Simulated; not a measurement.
## Single-point calculation of C₂H₆BN

- system: C₂H₆BN
- method: RKS PBE-D4/def2-TZVPP

The geometry comes from this level: PBE0-D4/def2-TZVP.

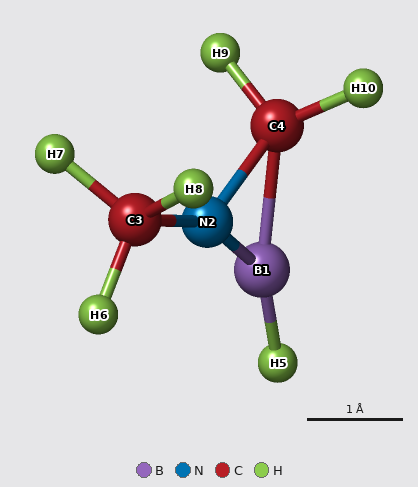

The structure (ball-and-stick view, seen at a tilt; atoms are numbered from 1 in the order of the input). Bond lengths as drawn: B–C 1.56 Å, B–H 1.18 Å, B–N 1.34 Å, C–H 1.09 to 1.10 Å and C–N 1.42 to 1.46 Å.

## Input file
```yaml
crystal:
  periodic: [false, false, false]
  atoms:
    - {symbol: B, position_ang: [-0.331652, -0.795906, -0.680132]}
    - {symbol: N, position_ang: [-0.443058, -0.098355, 0.458419]}
    - {symbol: C, position_ang: [-0.965355, 0.296601, 1.719862]}
    - {symbol: C, position_ang: [0.667189, 0.366804, -0.375525]}
    - {symbol: H, position_ang: [-0.787312, -1.680697, -1.321496]}
    - {symbol: H, position_ang: [-1.820222, -0.330286, 1.980085]}
    - {symbol: H, position_ang: [-1.290319, 1.342186, 1.696303]}
    - {symbol: H, position_ang: [-0.206252, 0.198804, 2.503193]}
    - {symbol: H, position_ang: [0.555042, 1.354686, -0.826598]}
    - {symbol: H, position_ang: [1.672864, 0.176745, 0.004527]}
basis:
  gaussian: {orbitals: def2-TZVPP}
hamiltonian: {xc: pbe, dispersion: d4}
```

Machine: 4 threads of Arm Neoverse V2, 23 GiB of memory available, shared host.

Command:
```bash
dft run in.yaml --threads 4 --pin off --events-out ev --progress --plain --max-ram 9574MiB
```

## The program's output
```
Functional definition: PBE
  name "PBE"
  cite "Perdew, Burke & Ernzerhof, Phys. Rev. Lett. 77, 3865 (1996) doi:10.1103/PhysRevLett.77.3865"
  parent pbe
  parameter kappa = 0.804
  parameter beta = 0.06672455060314922
  exchange = pbe_x(kappa = kappa, mu = beta*pi^2/3)
  correlation = pbe_c(beta = beta)
1038 factors; their error is unknown
mean field evaluation 1: about -4319.9887 eV, gradient 7.4e1 eV
mean field evaluation 2: about -4277.8218 eV, gradient 1.4e2 eV
mean field evaluation 4: about -4332.5274 eV, gradient 1.3e1 eV
mean field evaluation 8: about -4332.8807 eV, gradient 1.9e-1 eV
mean field evaluation 16: about -4332.8583 eV, gradient 9.8e-5 eV
mean field -4332.85831925 eV, -159.2296063155 hartree, gradient 2.2e-5 eV, S^2 0.000000; 0 other end points of the search recorded, 0 dependent functions left out
reference -4332.85836488 eV, -159.2296079925 hartree; 15, 15 occupied and 193, 193 virtual orbitals, 1038 factors
Total energy: -4333.00739536 eV, -159.2350847617 hartree
```

## Key numbers

- outcome: converged
- total energy: −4333.0074 eV
- mean-field energy: −4332.8584 eV
- dispersion energy: −0.1490 eV
- SCF solution under orbital rotations: stable
- wall time: 1.1 s (CPU time 3.7 s)
- peak memory: 0.5 GiB
